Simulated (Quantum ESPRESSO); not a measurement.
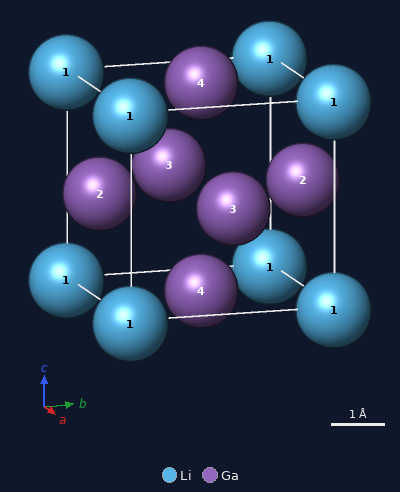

*The structure (spheres-only view of the cell of the calculation, seen slightly off an axis; atoms are numbered from 1 in the order of the input). An atom can appear more than once, as a periodic image.*

## LiGa$_{3}$: fields calculation (part 1 of 2)

- system: LiGa$_{3}$ (4 atoms in the cell)
- method: Kohn-Sham DFT of a periodic cell, vdW-DF, SPMS 1.0 PBE, no spin polarisation (Quantum ESPRESSO 7.5)

The structure derives from a Materials Project entry.

Input file:
```
&CONTROL
  calculation = 'scf'
  prefix = 'pwscf'
  outdir = './tmp'
  pseudo_dir = './pseudo'
  tprnfor = .true.
  tstress = .true.
  disk_io = 'low'
/
&SYSTEM
  ibrav = 0
  A = 4.071548
  nat = 4
  ntyp = 2
  ecutwfc = 70
  nbnd = 30
  input_dft = 'vdw-df'
  occupations = 'smearing'
  smearing = 'fd'
  degauss = 0.00367493
/
&ELECTRONS
  conv_thr = 1d-07
  electron_maxstep = 120
  mixing_beta = 0.5
/
ATOMIC_SPECIES
Li     6.9400 03_Li_3_1.6_1.6_pbe_v1.0.upf
Ga    69.7230 31_Ga_13_1.9_2.4_pbe_n_v1.0.upf
CELL_PARAMETERS alat
   1.0000000000    0.0000000000    0.0000000000
   0.0000000000    1.0000000000    0.0000000000
   0.0000000000    0.0000000000    1.0000000000
ATOMIC_POSITIONS alat
Li     0.9935022100    0.9974222800    0.9829574300
Ga     0.5021659300    0.0008592400    0.5056808600
Ga     0.0021659300    0.5008592400    0.5056808600
Ga     0.5021659300    0.5008592400    0.0056808600
K_POINTS automatic
7 7 7 1 1 1
```

File pp_density.in:
```
&INPUTPP
  prefix = 'pwscf'
  outdir = './tmp'
  filplot = 'density.dat'
  plot_num = 0
/
&PLOT
  nfile = 1
  filepp(1) = 'density.dat'
  iflag = 3
  output_format = 6
  fileout = 'density.cube'
/
```

File pp_potential.in:
```
&INPUTPP
  prefix = 'pwscf'
  outdir = './tmp'
  filplot = 'potential.dat'
  plot_num = 11
/
&PLOT
  nfile = 1
  filepp(1) = 'potential.dat'
  iflag = 3
  output_format = 6
  fileout = 'potential.cube'
/
```

File pp_elf.in:
```
&INPUTPP
  prefix = 'pwscf'
  outdir = './tmp'
  filplot = 'elf.dat'
  plot_num = 8
/
&PLOT
  nfile = 1
  filepp(1) = 'elf.dat'
  iflag = 3
  output_format = 6
  fileout = 'elf.cube'
/
```

File pp_potential_ks.in:
```
&INPUTPP
  prefix = 'pwscf'
  outdir = './tmp'
  filplot = 'potential_ks.dat'
  plot_num = 1
/
&PLOT
  nfile = 1
  filepp(1) = 'potential_ks.dat'
  iflag = 3
  output_format = 6
  fileout = 'potential_ks.cube'
/
```

Run as:
```bash
OMP_NUM_THREADS=1 pw.x -in pw.in > pw.out
OMP_NUM_THREADS=1 pp.x -in pp_density.in > pp_density.out
OMP_NUM_THREADS=1 pp.x -in pp_potential.in > pp_potential.out
OMP_NUM_THREADS=1 pp.x -in pp_elf.in > pp_elf.out
OMP_NUM_THREADS=1 pp.x -in pp_potential_ks.in > pp_potential_ks.out
```

What the program printed:
```
This program is part of the open-source Quantum ESPRESSO suite
     for quantum simulation of materials; please cite
         "P. Giannozzi et al., J. Phys.:Condens. Matter 21 395502 (2009);
         "P. Giannozzi et al., J. Phys.:Condens. Matter 29 465901 (2017);
         "P. Giannozzi et al., J. Chem. Phys. 152 154105 (2020);
          URL
     in publications or presentations arising from this work. More details at

     IMPORTANT: XC functional enforced from input :
     Exchange-correlation= VDW-DF
                           (   1   4   4   0   1   0   0)
     Any further DFT definition will be discarded
     Please, verify this is what you really want

     G-vector sticks info
     --------------------
     sticks:   dense  smooth     PW     G-vecs:    dense   smooth      PW
     Sum        1313    1313    385                36041    36041    5743

     Using Slab Decomposition

     bravais-lattice index     =            0
     lattice parameter (alat)  =       7.6941  a.u.
     unit-cell volume          =     455.4863 (a.u.)^3
     number of atoms/cell      =            4
     number of atomic types    =            2
     number of electrons       =        42.00
     number of Kohn-Sham states=           30
     kinetic-energy cutoff     =      70.0000  Ry
     charge density cutoff     =     280.0000  Ry
     scf convergence threshold =      1.0E-07
     mixing beta               =       0.5000
     number of iterations used =            8  plain     mixing
     Exchange-correlation= VDW-DF
                           (   1   4   4   0   1   0   0)

     celldm(1)=   7.694111  celldm(2)=   0.000000  celldm(3)=   0.000000
     celldm(4)=   0.000000  celldm(5)=   0.000000  celldm(6)=   0.000000

     crystal axes: (cart. coord. in units of alat)
               a(1) = (   1.000000   0.000000   0.000000 )
               a(2) = (   0.000000   1.000000   0.000000 )
               a(3) = (   0.000000   0.000000   1.000000 )

     reciprocal axes: (cart. coord. in units 2 pi/alat)
               b(1) = (  1.000000  0.000000  0.000000 )
               b(2) = (  0.000000  1.000000  0.000000 )
               b(3) = (  0.000000  0.000000  1.000000 )

     PseudoPot. # 1 for Li read from file:
     03_Li_3_1.6_1.6_pbe_v1.0.upf
     Pseudo is Norm-conserving, Zval =  3.0
     Generated using ONCVPSP code by D. R. Hamann
     Using radial grid of 1938 points,  4 beta functions with:
                l(1) =   0
                l(2) =   0
                l(3) =   1
                l(4) =   1

     PseudoPot. # 2 for Ga read from file:
     31_Ga_13_1.9_2.4_pbe_n_v1.0.upf
     Pseudo is Norm-conserving + core correction, Zval = 13.0
     Generated using ONCVPSP code by D. R. Hamann
     Using radial grid of 1902 points,  6 beta functions with:
                l(1) =   0
                l(2) =   0
                l(3) =   1
                l(4) =   1
                l(5) =   2
                l(6) =   2

     atomic species   valence    mass     pseudopotential
     Li                3.00     6.94000     Li( 1.00)
     Ga               13.00    69.72300     Ga( 1.00)

     No symmetry found

   Cartesian axes

     site n.     atom                  positions (alat units)
         1        Li     tau(   1) = (   0.9935022   0.9974223   0.9829574  )
         2        Ga     tau(   2) = (   0.5021659   0.0008592   0.5056809  )
         3        Ga     tau(   3) = (   0.0021659   0.5008592   0.5056809  )
         4        Ga     tau(   4) = (   0.5021659   0.5008592   0.0056809  )

     number of k points=   172  Fermi-Dirac smearing, width (Ry)=  0.0037

     Number of k-points >= 100: set verbosity='high' to print them.

     Dense  grid:    36041 G-vectors     FFT dimensions: (  45,  45,  45)

     Initial potential from superposition of free atoms

     starting charge      41.9874, renormalised to      42.0000

     %%%%%%%%%%%%%%%%%%%%%%%%%%%%%%%%%%%%%%%%%%%%%%%%%%%%%%%%%%%%%%%%%%%%%%%%
     %                                                                      %
     % You are using vdW-DF, which was implemented by the Thonhauser group. %
     % Please cite the following two papers that made this development      %
     % possible and the two reviews that describe the various versions:     %
     %                                                                      %
     %   T. Thonhauser et al., PRL 115, 136402 (2015).                      %
     %   T. Thonhauser et al., PRB 76, 125112 (2007).                       %
     %   K. Berland et al., Rep. Prog. Phys. 78, 066501 (2015).             %
     %   D.C. Langreth et al., J. Phys.: Condens. Matter 21, 084203 (2009). %
     %                                                                      %
     % If you are calculating stress with vdW-DF, please also cite:         %
     %                                                                      %
     %   R. Sabatini et al., J. Phys.: Condens. Matter 24, 424209 (2012).   %
     %                                                                      %
     %%%%%%%%%%%%%%%%%%%%%%%%%%%%%%%%%%%%%%%%%%%%%%%%%%%%%%%%%%%%%%%%%%%%%%%%

     %%%%%%%%%%%%%%%%%%%%%%%%%%%%%%%%%%%%%%%%%%%%%%%%%%%%%%%%%%%%%%%%%%%%%%%%
     %                                                                      %
     %  vdW-DF NEWS:                                                        %
     %                                                                      %
     %  * vdW-DF3 is now available. DOI: 10.1021/acs.jctc.0c00471           %
     %    use with input_dft = 'vdW-DF3-opt1' or 'vdW-DF3-opt2'             %
     %                                                                      %
     %  * Unscreened and range-separated hybrid vdW-DF-cx functionals       %
     %    DOI: 10.1063/1.4986522 and 10.1088/1361-648X/ac2ad2               %
     %    use with input_dft = 'vdW-DF-cx0'    and 'vdW-DF-ahcx'            %
     %  * Unscreened and range-separated hybrid vdW-DF2-b86r functionals    %
     %    DOI: 10.1063/1.4986522 and DOI: 10.1103/PhysRevX.12.041003        %
     %    use with input_dft = 'vdW-DF2-br0' and 'vdW-DF2-ahbr'             %
     %                                                                      %
     %%%%%%%%%%%%%%%%%%%%%%%%%%%%%%%%%%%%%%%%%%%%%%%%%%%%%%%%%%%%%%%%%%%%%%%%

     Starting wfcs are   29 randomized atomic wfcs +    1 random wfcs

     Self-consistent Calculation

     iteration #  1     ecut=    70.00 Ry     beta= 0.50
     Davidson diagonalization with overlap
     ethr =  1.00E-02,  avg # of iterations =  3.6

     Threshold (ethr) on eigenvalues was too large:
     Diagonalizing with lowered threshold

     Davidson diagonalization with overlap
     ethr =  6.05E-05,  avg # of iterations =  4.8

     total energy              =    -458.92459881 Ry
     estimated scf accuracy    <       0.02713654 Ry

     iteration #  2     ecut=    70.00 Ry     beta= 0.50
     Davidson diagonalization with overlap
     ethr =  6.46E-05,  avg # of iterations =  2.0

     total energy              =    -458.92896125 Ry
     estimated scf accuracy    <       0.00162973 Ry

     iteration #  3     ecut=    70.00 Ry     beta= 0.50
     Davidson diagonalization with overlap
     ethr =  3.88E-06,  avg # of iterations =  2.8

     total energy              =    -458.92931081 Ry
     estimated scf accuracy    <       0.00029129 Ry

     iteration #  4     ecut=    70.00 Ry     beta= 0.50
     Davidson diagonalization with overlap
     ethr =  6.94E-07,  avg # of iterations =  2.1

     total energy              =    -458.92934862 Ry
     estimated scf accuracy    <       0.00004083 Ry

     iteration #  5     ecut=    70.00 Ry     beta= 0.50
     Davidson diagonalization with overlap
     ethr =  9.72E-08,  avg # of iterations =  2.0

     total energy              =    -458.92935477 Ry
     estimated scf accuracy    <       0.00000197 Ry

     iteration #  6     ecut=    70.00 Ry     beta= 0.50
     Davidson diagonalization with overlap
     ethr =  4.69E-09,  avg # of iterations =  2.0

     total energy              =    -458.92935540 Ry
     estimated scf accuracy    <       0.00000024 Ry

     iteration #  7     ecut=    70.00 Ry     beta= 0.50
     Davidson diagonalization with overlap
     ethr =  5.70E-10,  avg # of iterations =  2.1

     End of self-consistent calculation

     Number of k-points >= 100: set verbosity='high' to print the bands.

     the Fermi energy is     9.8996 ev

!    total energy              =    -458.92935546 Ry
     estimated scf accuracy    <       0.00000002 Ry
     smearing contrib. (-TS)   =      -0.00073428 Ry
     internal energy E=F+TS    =    -458.92862118 Ry

     The total energy is F=E-TS. E is the sum of the following terms:
     one-electron contribution =    -172.94664672 Ry
     hartree contribution      =     121.82457051 Ry
     xc contribution           =    -123.07748978 Ry
     ewald contribution        =    -284.72905519 Ry

     convergence has been achieved in   7 iterations

     Forces acting on atoms (cartesian axes, Ry/au):

     atom    1 type  1   force =     0.00279876    0.00111148    0.00728352
     atom    2 type  2   force =    -0.00161081    0.00014408   -0.00411573
     atom    3 type  2   force =     0.00036187   -0.00063840   -0.00409445
     atom    4 type  2   force =    -0.00154981   -0.00061716    0.00092666

     Total force =     0.010130     Total SCF correction =     0.000715

     Computing stress (Cartesian axis) and pressure

          total   stress  (Ry/bohr**3)                   (kbar)     P=       33.38
   0.00022662   0.00000039   0.00000267           33.34        0.06        0.39
   0.00000039   0.00022643   0.00000106            0.06       33.31        0.16
   0.00000267   0.00000106   0.00022777            0.39        0.16       33.51

=------------------------------------------------------------------------------=
   JOB DONE.
=------------------------------------------------------------------------------=
```

File pp_density.out:
```
This program is part of the open-source Quantum ESPRESSO suite
     for quantum simulation of materials; please cite
         "P. Giannozzi et al., J. Phys.:Condens. Matter 21 395502 (2009);
         "P. Giannozzi et al., J. Phys.:Condens. Matter 29 465901 (2017);
         "P. Giannozzi et al., J. Chem. Phys. 152 154105 (2020);
          URL
     in publications or presentations arising from this work. More details at

     ./tmp/pwscf.save/

     IMPORTANT: XC functional enforced from input :
     Exchange-correlation= VDW-DF
                           (   1   4   4   0   1   0   0)
     Any further DFT definition will be discarded
     Please, verify this is what you really want

     G-vector sticks info
     --------------------
     sticks:   dense  smooth     PW     G-vecs:    dense   smooth      PW
     Sum        1313    1313    385                36041    36041    5743

     Using Slab Decomposition
```

Time and hardware: the Quantum ESPRESSO run behind this (4 atoms in its input) took 12 min on one thread of Intel Xeon Platinum 8259CL (Skylake/Cascade Lake). The host was shared with other jobs, which can slow a run.
